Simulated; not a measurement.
## Levels of theory for the phonons of InSe (R3m)

Wanted: the same phonon run on InSe (R3m) at several levels of theory.

Calculated with an electronic-structure code; DFT PBEsol, scalar-relativistic, plane waves, PAW; PAW set soft_1, in the first sound run; inputs show where later runs differ.

The database entry behind the starting cell differs from later determinations by our own check (c about 1.5 % long), so it need not match the best structure at ambient conditions.

**1. The starting structure**

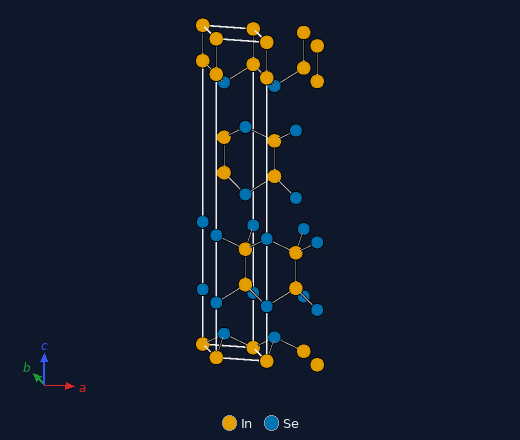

The starting structure, seen slightly off an axis (indium orange, selenium blue). 2×1×1 cells are drawn. This picture shows the conventional cell, with its axes. Bonds to atoms that aren't drawn are left out. Some periodic images of atoms are drawn too.

**2. Relaxation**

Harmonic phonons are second derivatives at a point where the forces vanish, and they are wanted at zero stress, so atoms and cell are relaxed first.

input.yaml

```yaml
crystal:
  lattice:
    - [2.0, 1.1547005384, 8.44]
    - [-2.0, 1.1547005384, 8.44]
    - [0.0, -2.3094010768, 8.44]
  atoms:
    - { symbol: In, position: [0.0, 0.0, 0.0] }
    - { symbol: In, position: [0.1114, 0.1114, 0.1114] }
    - { symbol: Se, position: [0.6165, 0.6165, 0.6165] }
    - { symbol: Se, position: [0.8281, 0.8281, 0.8281] }
kpoints:
  mp_grid: { grid: [9, 9, 9] }
hamiltonian:
  xc: pbesol
  pseudopotentials: { kind: paw, paw: { folder: soft_1 }, xc_functional: pbe }
scf:
  occupations: { method: gaussian, width: 0.02 }
output:
  forces: true
  stress: true
  eigenvalues: true
relax:
  adjacent_minimum: "off"
  f_tol: 0.005
  max_steps: 80
  cell: { stress_tol: 0.05 }
```

Run with:

```console
> dft run input.yaml --threads 4 --pin off --max-ram 16384MiB --backend cpu --events-out ev --progress --plain --runs-dir out
```

Numbers of over 12 decimals in the logs are rounded to 6 here.

Log:

```text
basis.fft_grid_basis auto: the FFT boxes are laid along the combinations [[1, 0, -1], [0, 1, -1], [0, 0, 1]] of the cell's own vectors, 4.000, 4.000 and 8.750 Å long. The dense box has 27×27×60 points. Along the cell's own vectors, as sized, it would have 60×60×60, 4.94 times as many. Of the 6 symmetry operations that the crystal satisfies within crystal.symmetry.tolerance (time reversal apart; of a slab, those that  [...]
Engine: dft, aarch64-unknown-linux-gnu
Pseudopotentials: kind: paw
Pseudopotential: In, paw, valence charge 13, recommended cutoff 420 eV (normal), soft_1/In.paw
Pseudopotential: Se, paw, valence charge 16, recommended cutoff 420 eV (normal), soft_1/Se.paw
Functional definition: PBEsol
  exchange = pbesol_x
  correlation = pbesol_c
Crystal: 4 atoms, lattice volume = 116.948 Å³
Basis set: ecut = 420 eV, 2309 PW (Γ), FFT grids on a1−a3, a2−a3, a3, exchange–correlation on 54×54×120 points (8 copies of the dense FFT grid, shifted against one another)
Bands: 35, of which v1, the nominal top of the filled ones, is band 29 counted from 1 (28 counted from 0)
Symmetry: 6 space group operations
Space group: R3m (ITA 160), of the structure as read, at distance tolerance 4.9e-5 Å
k-points: 85 of 729 (time reversal used)
Non-local potential: In, projectors of the file, l = 0: 2, l = 1: 2, l = 2: 2, l = 3: 1
Non-local potential: Se, projectors of the file, l = 0: 2, l = 1: 2, l = 2: 3, l = 3: 1
PAW form: soft (Blöchl's): semilocal exchange-correlation on the pseudo side does not see the compensation charge
PAW frozen core: In, regenerated for the run's functional, and the local potential with it (the file was generated under x = pbe(κ = 0.804, μ = 0.219515), c = pbe(β = 0.066725))
PAW frozen core: Se, regenerated for the run's functional, and the local potential with it (the file was generated under x = pbe(κ = 0.804, μ = 0.219515), c = pbe(β = 0.066725))
PAW one-centre angular grid: In, 590 points (default); XC on 64 Gauss nodes
PAW one-centre angular grid: Se, 590 points (default); XC on 64 Gauss nodes
Initial density: superposition of atomic densities (chi_scale 0.1, normalization cell, long waves kept (reshape's long-wave potential 0.70 eV rms))
Initial wavefunctions: pseudopotential atomic-orbital guess
Functional: x = pbesol(κ = 0.804, μ = 0.123457), c = pbesol(β = 0.046)
SCF iter   1: F=—  HF=-21904.023749 eV  |F-HF|=—  |Δ(HF+E_count)|=         —  Δρ=4.95e-2  dr2=1.53e1  ethr=3.10e-3  ⟨swp⟩=6.8  Hψ=12670  notcnv=0
preconditioner: auto → Resta (q_TF=auto, 2.427 Å⁻¹)  ε∞=3.1  [insulator: Δε(μ)=0.455 eV  Ē_g=14.508 eV  σ=0.020 eV  W_gap=1.00  n_scr=30 (ndim 8)  ℏωp=21.2 eV  f_vac=0.029  D(μ)=0.00/eV (n_scr^D=0)  ε∞_Penn≈3.1]
SCF iter   2: F=—  HF=-21901.476157 eV  |F-HF|=—  |Δ(HF+E_count)|=    2.55e0  Δρ=1.93e-2  dr2=4.86e-1  ethr=3.10e-3  ⟨swp⟩=4.6  Hψ=6529  notcnv=0  defer=96
SCF iter   3: F=—  HF=-21901.331171 eV  |F-HF|=—  |Δ(HF+E_count)|=   1.45e-1  Δρ=1.11e-2  dr2=1.12e-1  ethr=8.38e-4  ⟨swp⟩=3.1  Hψ=6474  notcnv=0  defer=96
SCF iter   4: F=—  HF=-21901.296571 eV  |F-HF|=—  |Δ(HF+E_count)|=   3.46e-2  Δρ=1.47e-3  dr2=5.78e-3  ethr=1.93e-4  ⟨swp⟩=2.9  Hψ=5743  notcnv=0  defer=96
SCF iter   5: F=—  HF=-21901.294290 eV  |F-HF|=—  |Δ(HF+E_count)|=   2.28e-3  Δρ=7.69e-4  dr2=9.41e-4  ethr=9.96e-6  ⟨swp⟩=2.0  Hψ=5758  notcnv=0  defer=96
SCF iter   6: F=—  HF=-21901.294835 eV  |F-HF|=—  |Δ(HF+E_count)|=   5.45e-4  Δρ=1.87e-4  dr2=1.51e-4  ethr=1.62e-6  ⟨swp⟩=2.0  Hψ=3860  notcnv=0  defer=96
SCF iter   7: F=—  HF=-21901.294862 eV  |F-HF|=—  |Δ(HF+E_count)|=   2.66e-5  Δρ=5.36e-5  dr2=1.06e-5  ethr=2.60e-7  ⟨swp⟩=2.0  Hψ=3387  notcnv=0  defer=96
SCF iter   8: F=—  HF=-21901.294879 eV  |F-HF|=—  |Δ(HF+E_count)|=   1.68e-5  Δρ=1.84e-5  dr2=5.83e-7  ethr=1.83e-8  ⟨swp⟩=2.0  Hψ=4476  notcnv=0  defer=96
SCF iter   9: F=—  HF=-21901.294879 eV  |F-HF|=—  |Δ(HF+E_count)|=   3.14e-7  Δρ=6.10e-6  dr2=1.48e-7  ethr=1.72e-10  ⟨swp⟩=11.9  Hψ=15319  notcnv=0
SCF iter  10: F=-21901.294879 eV  HF=-21901.294879 eV  |F-HF|=8.93e-9  |Δ(HF+E_count)|=   2.58e-8  Δρ=2.65e-6  dr2=1.42e-8  ethr=1.72e-10  ⟨swp⟩=4.6  Hψ=11027  notcnv=0
SCF 1 converged in 10 iterations: F = -21901.294879 eV  dr2 = 1.42e-8
  greatest PAW one-centre occupation: 1.000 electrons in one spin orbital (limit 2), on the Se atom at site 3 (counted from 0), in its partial waves of l = 2
relax step   1: F+E_penalty+E_count = -21901.29487908 eV  Δ(F+E_penalty+E_count) = +0.000e0 eV  max|allowed force component| = 3.001e-1 eV/Å  Δτ_max = 0.0000 Å  P = +0.170 GPa  Ω = 116.948 Å³  (10 SCF iters, dr2 threshold 1.00e-7 eV, accepted)
Crystal: 4 atoms, lattice volume = 117.561 Å³
Initial density: handed on by an earlier stage of this run
Initial wavefunctions: those handed on with the density
iter 1 solved again at ethr=8.40e-5 eV; its pass at ethr=3.10e-3 eV (dr2=4.87e-2 eV) is discarded
SCF iter   1: F=—  HF=-21901.264992 eV  |F-HF|=—  |Δ(HF+E_count)|=         —  Δρ=7.96e-3  dr2=5.06e-2  ethr=8.40e-5  ⟨swp⟩=1.8  Hψ=13887  notcnv=0
preconditioner: auto → Resta (q_TF=auto, 2.425 Å⁻¹)  ε∞=3.3  [insulator: Δε(μ)=0.758 eV  Ē_g=13.929 eV  σ=0.020 eV  W_gap=1.00  n_scr=30 (ndim 8)  ℏωp=21.1 eV  f_vac=0.089  D(μ)=0.00/eV (n_scr^D=0)  ε∞_Penn≈3.3]
SCF iter   2: F=—  HF=-21901.249292 eV  |F-HF|=—  |Δ(HF+E_count)|=   1.57e-2  Δρ=3.08e-3  dr2=6.20e-3  ethr=8.40e-5  ⟨swp⟩=2.6  Hψ=5190  notcnv=0
SCF iter   3: F=—  HF=-21901.248326 eV  |F-HF|=—  |Δ(HF+E_count)|=   9.66e-4  Δρ=6.84e-4  dr2=3.49e-4  ethr=1.07e-5  ⟨swp⟩=2.0  Hψ=5612  notcnv=0
SCF iter   4: F=—  HF=-21901.248572 eV  |F-HF|=—  |Δ(HF+E_count)|=   2.46e-4  Δρ=3.15e-4  dr2=1.07e-4  ethr=6.02e-7  ⟨swp⟩=2.0  Hψ=5711  notcnv=0
SCF iter   5: F=—  HF=-21901.248613 eV  |F-HF|=—  |Δ(HF+E_count)|=   4.10e-5  Δρ=5.62e-5  dr2=5.31e-6  ethr=1.84e-7  ⟨swp⟩=2.0  Hψ=5440  notcnv=0
SCF iter   6: F=—  HF=-21901.248615 eV  |F-HF|=—  |Δ(HF+E_count)|=   2.29e-6  Δρ=2.45e-5  dr2=7.76e-7  ethr=9.16e-9  ⟨swp⟩=2.0  Hψ=5440  notcnv=0
SCF iter   7: F=-21901.248616 eV  HF=-21901.248616 eV  |F-HF|=7.08e-8  |Δ(HF+E_count)|=   8.09e-7  Δρ=9.06e-6  dr2=1.28e-7  ethr=6.90e-10  ⟨swp⟩=6.0  Hψ=12847  notcnv=0
SCF 2 converged in 7 iterations: F = -21901.248616 eV  dr2 = 1.28e-7
relax step   2: F+E_penalty+E_count = -21901.24861590 eV  Δ(F+E_penalty+E_count) = +4.626e-2 eV  max|allowed force component| = 9.159e-1 eV/Å  Δτ_max = 0.0878 Å  P = +0.577 GPa  Ω = 117.561 Å³  energy of the carried Pulay correction = -5.757e-5 eV  (7 SCF iters, dr2 threshold 4.00e-7 eV, rejected (line search))
Crystal: 4 atoms, lattice volume = 117.249 Å³
iter 1 solved again at ethr=6.21e-5 eV; its pass at ethr=3.10e-3 eV (dr2=3.60e-2 eV) is discarded
SCF iter   1: F=—  HF=-21901.313435 eV  |F-HF|=—  |Δ(HF+E_count)|=         —  Δρ=6.97e-3  dr2=3.74e-2  ethr=6.21e-5  ⟨swp⟩=2.0  Hψ=13273  notcnv=0
preconditioner: auto → Resta (q_TF=auto, 2.426 Å⁻¹)  ε∞=3.3  [insulator: Δε(μ)=0.531 eV  Ē_g=13.908 eV  σ=0.020 eV  W_gap=1.00  n_scr=30 (ndim 8)  ℏωp=21.1 eV  f_vac=0.079  D(μ)=0.00/eV (n_scr^D=0)  ε∞_Penn≈3.3]
SCF iter   2: F=—  HF=-21901.301360 eV  |F-HF|=—  |Δ(HF+E_count)|=   1.21e-2  Δρ=2.70e-3  dr2=4.80e-3  ethr=6.21e-5  ⟨swp⟩=2.5  Hψ=5158  notcnv=0
SCF iter   3: F=—  HF=-21901.300552 eV  |F-HF|=—  |Δ(HF+E_count)|=   8.08e-4  Δρ=5.41e-4  dr2=1.97e-4  ethr=8.27e-6  ⟨swp⟩=2.0  Hψ=5613  notcnv=0
SCF iter   4: F=—  HF=-21901.300799 eV  |F-HF|=—  |Δ(HF+E_count)|=   2.47e-4  Δρ=1.72e-4  dr2=8.05e-5  ethr=3.40e-7  ⟨swp⟩=2.0  Hψ=5771  notcnv=0
SCF iter   5: F=—  HF=-21901.300800 eV  |F-HF|=—  |Δ(HF+E_count)|=   2.16e-7  Δρ=5.39e-5  dr2=5.53e-6  ethr=1.39e-7  ⟨swp⟩=2.0  Hψ=5440  notcnv=0
SCF iter   6: F=—  HF=-21901.300805 eV  |F-HF|=—  |Δ(HF+E_count)|=   5.18e-6  Δρ=1.91e-5  dr2=6.65e-7  ethr=9.54e-9  ⟨swp⟩=2.0  Hψ=5440  notcnv=0
SCF iter   7: F=—  HF=-21901.300805 eV  |F-HF|=—  |Δ(HF+E_count)|=   5.03e-7  Δρ=8.41e-6  dr2=1.16e-7  ethr=1.15e-9  ⟨swp⟩=2.0  Hψ=4590  notcnv=0
SCF iter   8: F=—  HF=-21901.300805 eV  |F-HF|=—  |Δ(HF+E_count)|=   1.17e-7  Δρ=1.55e-6  dr2=4.62e-9  ethr=2.00e-10  ⟨swp⟩=2.0  Hψ=4590  notcnv=0
SCF iter   9: F=—  HF=-21901.300805 eV  |F-HF|=—  |Δ(HF+E_count)|=   4.34e-9  Δρ=7.62e-7  dr2=6.26e-10  ethr=7.96e-12  ⟨swp⟩=2.0  Hψ=5440  notcnv=0
SCF iter  10: F=—  HF=-21901.300805 eV  |F-HF|=—  |Δ(HF+E_count)|=  5.24e-10  Δρ=2.91e-7  dr2=1.03e-10  ethr=1.08e-12  ⟨swp⟩=2.0  Hψ=5440  notcnv=0
SCF iter  11: F=-21901.300805 eV  HF=-21901.300805 eV  |F-HF|=1.09e-11  |Δ(HF+E_count)|=  1.67e-10  Δρ=8.50e-8  dr2=9.07e-12  ethr=1.00e-12  ⟨swp⟩=4.7  Hψ=10691  notcnv=0
the search or the solves at the SCF's close seem to have found levels that the self-consistency loop had missed (the run counts 1). By its estimate they hold under 1e-12 electrons; where the run keeps them, the occupations were computed again with them
SCF 3 converged in 11 iterations: F = -21901.300805 eV  dr2 = 9.07e-12
relax step   3: F+E_penalty+E_count = -21901.30080532 eV  Δ(F+E_penalty+E_count) = -5.926e-3 eV  max|allowed force component| = 3.333e-2 eV/Å  Δτ_max = 0.0170 Å  P = -0.065 GPa  Ω = 117.249 Å³  energy of the carried Pulay correction = -2.836e-5 eV  (11 SCF iters, accepted)
[...]
relax step   4: F+E_penalty+E_count = -21901.30096264 eV  Δ(F+E_penalty+E_count) = -1.573e-4 eV  max|allowed force component| = 1.253e-2 eV/Å  Δτ_max = 0.0114 Å  P = -0.011 GPa  Ω = 117.545 Å³  energy of the carried Pulay correction = -5.610e-5 eV  (6 SCF iters, dr2 threshold 1.13e-7 eV, accepted)
[...]
relax step   5: F+E_penalty+E_count = -21901.30105586 eV  Δ(F+E_penalty+E_count) = -9.322e-5 eV  max|allowed force component| = 8.820e-4 eV/Å  Δτ_max = 0.0051 Å  P = -0.005 GPa  Ω = 117.316 Å³  energy of the carried Pulay correction = -3.468e-5 eV  (6 SCF iters, dr2 threshold 9.81e-9 eV, accepted)
Initial wavefunctions: pseudopotential atomic-orbital guess (no wavefunctions were taken with the density)
iter 1 solved again at ethr=1.32e-7 eV; its pass at ethr=3.10e-3 eV (dr2=7.68e-5 eV) is discarded
SCF iter   1: F=—  HF=-21901.300891 eV  |F-HF|=—  |Δ(HF+E_count)|=         —  Δρ=1.11e-4  dr2=3.18e-7  ethr=1.32e-7  ⟨swp⟩=3.0  Hψ=20213  notcnv=0
preconditioner: auto → Resta (q_TF=auto, 2.426 Å⁻¹)  ε∞=3.3  [insulator: Δε(μ)=0.575 eV  Ē_g=13.890 eV  σ=0.020 eV  W_gap=1.00  n_scr=30 (ndim 8)  ℏωp=21.1 eV  f_vac=0.077  D(μ)=0.00/eV (n_scr^D=0)  ε∞_Penn≈3.3]
SCF iter   2: F=—  HF=-21901.301043 eV  |F-HF|=—  |Δ(HF+E_count)|=   1.52e-4  Δρ=5.59e-5  dr2=7.96e-8  ethr=5.49e-10  ⟨swp⟩=2.2  Hψ=4923  notcnv=0
SCF iter   3: F=—  HF=-21901.301091 eV  |F-HF|=—  |Δ(HF+E_count)|=   4.76e-5  Δρ=8.80e-7  dr2=3.79e-10  ethr=1.37e-10  ⟨swp⟩=2.0  Hψ=3703  notcnv=0
SCF iter   4: F=—  HF=-21901.301091 eV  |F-HF|=—  |Δ(HF+E_count)|=   6.53e-9  Δρ=1.84e-7  dr2=6.11e-11  ethr=1.00e-12  ⟨swp⟩=5.5  Hψ=12316  notcnv=0
SCF iter   5: F=-21901.301091 eV  HF=-21901.301091 eV  |F-HF|=3.64e-11  |Δ(HF+E_count)|=  3.64e-11  Δρ=9.26e-8  dr2=1.78e-11  ethr=1.00e-12  ⟨swp⟩=4.0  Hψ=10687  notcnv=0
SCF 6 converged in 5 iterations: F = -21901.301091 eV  dr2 = 1.78e-11
relax step   6: F+E_penalty+E_count = -21901.30109098 eV  Δ(F+E_penalty+E_count) = -3.512e-5 eV  max|allowed force component| = 8.931e-4 eV/Å  Δτ_max = 0.0000 Å  P = -0.005 GPa  Ω = 117.316 Å³  stress off target by 5.29e-3 GPa  SCF on the basis re-selected at this cell (its energy is not comparable with the rows above)  (5 SCF iters)
basis re-selected at this cell: Δ(F+E_penalty+E_count) = -3.512e-5 eV, ΔP = -0.000 GPa vs the last step (what re-selecting the basis moved, of the pressure what is left beyond the Pulay correction that the steps carried, after the strain that the cell walked since its last selection, with what the two solves' SCF thresholds leave and, on support functions, any second-order correction that the steps lacked; it is no m [...]
SCF converged after 5 iterations
Free energy (F): -21901.301091 eV
Harris-Foulkes:  -21901.301091 eV  (|F-HF|=3.64e-11)
Internal energy: -21901.301091 eV  (E = F + TS)
E sigma→0 (E₀):  -21901.301091 eV
Fermi energy:    7.140906 eV
--- Per-component energies (eV) ---
  E_band       = -931.252527
  E_kinetic    = 658.503183
  E_local      = -8252.910182  (includes V_loc(G=0)·N_el)
  E_nonlocal   = -48.233816
  E_hartree    = 4002.019987
  E_xc         = -451.759836
  E_vxc        = -358.903979  (∫ρ·V_xc dr)
  E_paw        = -12448.971194  (= ΣΔE_a)
  E_vpaw       = -933.747221  (= ΣTr[D̂ρ^β])
  E_aug_tail   = -0.000478  (compensation charges beyond the density's cutoff)
  E_ewald      = -5362.437466
  E_core_change = 2.488711  (= ΣΔE_core)
  E_smearing   = -0.000000  (= −TS)
  E_closure    = 0.000000  (closes the sum)
  Σ components = -21901.301091   (vs F -21901.301091, Δ=0.00e0)
--- Forces (eV/Å), atoms counted from 1 ---
  atom   1  In    -0.00000000     0.00000000    -0.00064680
  atom   2  In     0.00000000     0.00000000     0.00089295
  atom   3  Se     0.00000000     0.00000000     0.00058011
  atom   4  Se    -0.00000000     0.00000000    -0.00082696
  max |Σ_I F_I| component: 7.12e-7 eV/Å
--- Stress (GPa, compression-positive) ---
       -0.005287       0.000000       0.000000
        0.000000      -0.005287      -0.000000
        0.000000      -0.000000      -0.004191
  P = ⅓ Tr σ = -0.0049 GPa (-0.049 kbar)
--- Band table (eV; the first three rows and the last of 85) ---
  k-point 0: bands = [... 25 lower, 5.6765, 5.6765, 5.7601, 5.7601, 8.5904, 8.9637, 11.2639, 11.2639, ... 2 higher]
  k-point 1: bands = [... 25 lower, 5.3468, 5.5167, 5.6280, 5.8182, 8.8987, 9.5674, 10.6302, 11.3857, ... 2 higher]
  k-point 2: bands = [... 25 lower, 4.9823, 5.1768, 5.3037, 5.9384, 9.0439, 9.2096, 10.9453, 11.1622, ... 2 higher]
  k-point 84: bands = [... 25 lower, 5.0455, 5.4401, 5.7132, 6.8529, 8.1202, 9.5832, 10.6902, 11.3000, ... 2 higher]
--- Relaxed structure (5 steps of the walk, 4 accepted, 1 SCFs on fresh bases) ---
  F+E_penalty+E_count = -21901.30109098 eV   max|allowed force component| = 8.931e-4 eV/Å   (the final SCF, on the basis selected at the relaxed cell)
  cell:  # Å, volume = 117.3164 Å³
    - [2.004643, 1.157381, 8.427407]
    - [-2.004643, 1.157381, 8.427407]
    - [0, -2.314763, 8.427407]
  atoms:
    - { symbol: In, position: [0.000753007, 0.000753007, 0.000753007] }
    - { symbol: In, position: [0.110587, 0.110587, 0.110587] }
    - { symbol: Se, position: [0.616905, 0.616905, 0.616905] }
    - { symbol: Se, position: [0.827755, 0.827755, 0.827755] }
```

The job ended after 61 s (4 threads of Arm Neoverse V1, shared host; peak memory 0.59 GiB; 4 min of CPU time).

Step by step:

| step | energy less that of the first step (eV) | largest force component (eV/Å) | pressure (GPa) | volume (Å³) |
| --- | --- | --- | --- | --- |
| 1 | 0.0000 | 0.3001 | 0.17 | 116.95 |
| 2 | 0.0463 | 0.9159 | 0.58 | 117.56 |
| 3 | -0.0059 | 0.0333 | -0.07 | 117.25 |
| 4 | -0.0061 | 0.0125 | -0.01 | 117.55 |
| 5 | -0.0062 | 0.0009 | 0.00 | 117.32 |
| 6* | -0.0062 | 0.0009 | 0.00 | 117.32 |

Relaxation steps marked * repeat the geometry before them on a plane-wave basis chosen anew for their cell, so energy and pressure can jump there. Relaxation step 2 was tried and not accepted.

Forces are held to the 6 operations that the run works with; a distortion that breaks them can't arise in this run.

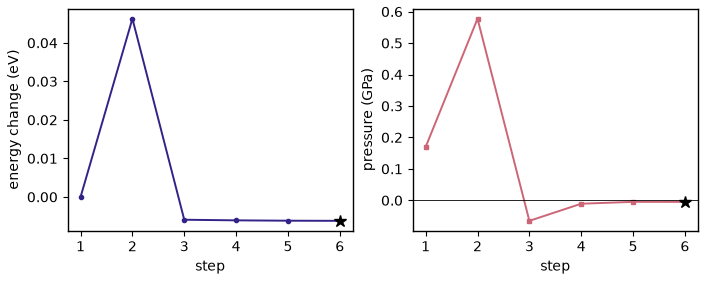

Energy and pressure along the relaxation. Stars mark steps on a basis chosen anew.

```csv
"conventional cell, symmetrised",before,after,change
a (Å),4.000,4.009,+0.2 %
b (Å),4.000,4.009,+0.2 %
c (Å),25.320,25.282,-0.1 %
volume (Å³/atom),29.24,29.33,+0.3 %
```

The atoms that moved most (Å, as changes of fractional coordinates times the final cell):

```csv
atom,dx,dy,dz,length
In2,0.000,0.000,-0.021,0.021
In1,0.000,0.000,0.019,0.019
Se3,0.000,0.000,0.010,0.010
Se4,0.000,0.000,-0.009,0.009
```

The relaxed structure:

```xyz
4
Lattice="2.0046 1.1574 8.4274 -2.0046 1.1574 8.4274 0.0000 -2.3148 8.4274" Properties=species:S:1:pos:R:3 pbc="T T T"
In    0.0000    0.0000    0.0190
In    0.0000    0.0000    2.7959
Se    0.0000    0.0000   15.5967
Se    0.0000    0.0000   20.9275
```

This step gave:

* pressure: -0.004921 GPa
* gap on the k-mesh: 0.5753 eV
* volume per atom: 29.33 Å³
* direct gap on mesh: 0.6009 eV

In this step the volume went from 29.24 to 29.33 Å³/atom.

**3. Relaxing to small forces for the phonons**

Phonons need a cell at rest on their own settings, so the relaxation is repeated with tight tolerances on forces and stress, using the mesh and the filling of the phonon run that follows.

input.yaml, the sections that differ from step 2:

```yaml
crystal:
  lattice:
    - [2.0046434833, 1.1573814547, 8.4274074337]
    - [-2.0046434833, 1.1573814547, 8.4274074337]
    - [0.0, -2.3147629094, 8.4274074337]
  atoms:
    - { symbol: In, position: [0.0007530067, 0.0007530067, 0.0007530067] }
    - { symbol: In, position: [0.1105868179, 0.1105868179, 0.1105868179] }
    - { symbol: Se, position: [0.6169051857, 0.6169051857, 0.6169051857] }
    - { symbol: Se, position: [0.8277549896, 0.8277549896, 0.8277549896] }
scf:
  occupations: { method: fixed }
relax:
  adjacent_minimum: "off"
  f_tol: 0.001
  max_steps: 60
  cell: { stress_tol: 0.01 }
# kpoints, hamiltonian, output: as in step 2
```

Log:

```text
[...]
Crystal: 4 atoms, lattice volume = 117.316 Å³
Basis set: ecut = 420 eV, 2309 PW (Γ), FFT grids on a1−a3, a2−a3, a3, exchange–correlation on 54×54×120 points (8 copies of the dense FFT grid, shifted against one another)
Bands: 35, of which v1, the nominal top of the filled ones, is band 29 counted from 1 (28 counted from 0)
Symmetry: 6 space group operations
[...]
cell:  # Å, volume = 117.3164 Å³
    - [2.004643, 1.157381, 8.4274074337]
    - [-2.004643, 1.157381, 8.4274074337]
    - [0.0, -2.314763, 8.4274074337]
  atoms:
    - { symbol: In, position: [0.000753007, 0.000753007, 0.000753007] }
    - { symbol: In, position: [0.110587, 0.110587, 0.110587] }
    - { symbol: Se, position: [0.616905, 0.616905, 0.616905] }
    - { symbol: Se, position: [0.8277549896, 0.8277549896, 0.8277549896] }
[key lines of the parts left out:]
SCF converged after 6 iterations
Free energy (F): -21901.301091 eV
Fermi energy:    6.852869 eV
P = ⅓ Tr σ = -0.0049 GPa (-0.049 kbar)
```

It took 23 s on 4 threads; peak memory 0.58 GiB.

Little changed from the start: no atom moved by 0.005 Å and no cell edge by 0.1 %.

The largest force component left is 0.89 meV/Å and the pressure is -0.005 GPa, within the tolerances set. The cell now holds 29.33 Å³/atom.

(Continued in part 2 of 3.)

[Logs are printed without paths, hosts, clocks, repeated set-up lines and the standing remarks that a program may print on its own settings, such as how far it seeks lower states.]

[Hosts, paths, dates, database ids (printed as entryN), source tags and the programs' standing remarks are cut or masked in the printed files.]
